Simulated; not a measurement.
# Vibrational spectrum of crystalline CaO

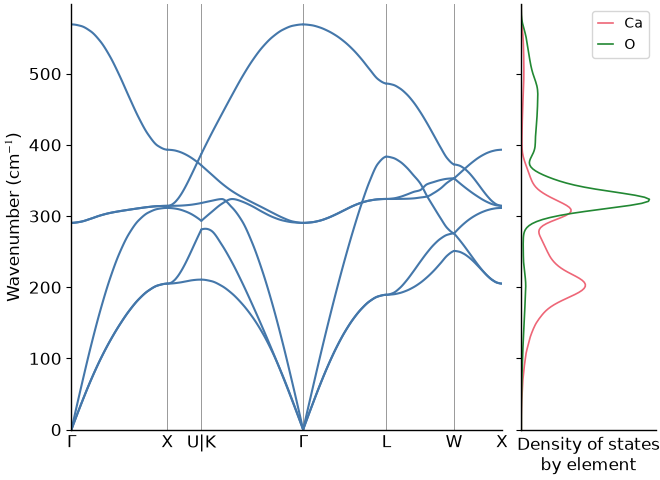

Lime (CaO), cubic, space group Fm3̄m (No. 225), with a = 4.708 Å. The plot shows phonons computed with LDA from force constants that density-functional perturbation theory gave on 4 × 4 × 4 wavevectors, at the computed lattice constants. The density of states is smoothed a little.

With two atoms in the primitive cell there are six branches, three of them acoustic. On the lines shown the spectrum ends at 569 cm⁻¹, at Γ. In the lowest 30 % of the frequency range Ca has 82 % of the density of states, in the highest quarter O has 85 %. The slopes of the acoustic branches next to Γ give speeds of sound towards X of 5.0 km/s for the two transverse waves and 8.4 km/s for the longitudinal one. With these modes the heat capacity at 300 K is 83 % of the Dulong–Petit value. The LO–TO splitting is included. It puts the highest mode at Γ, approached from X, at 569 cm⁻¹; without it all modes there would lie at 290 cm⁻¹ or below.

The run (DFPT phonons, LDA, CaO, 2 atoms, k-mesh 8×8×8, cutoff 420 eV, q-mesh 4×4×4) took 27 s on 4 threads of Intel Xeon Platinum 8488C (Sapphire Rapids), shared host.
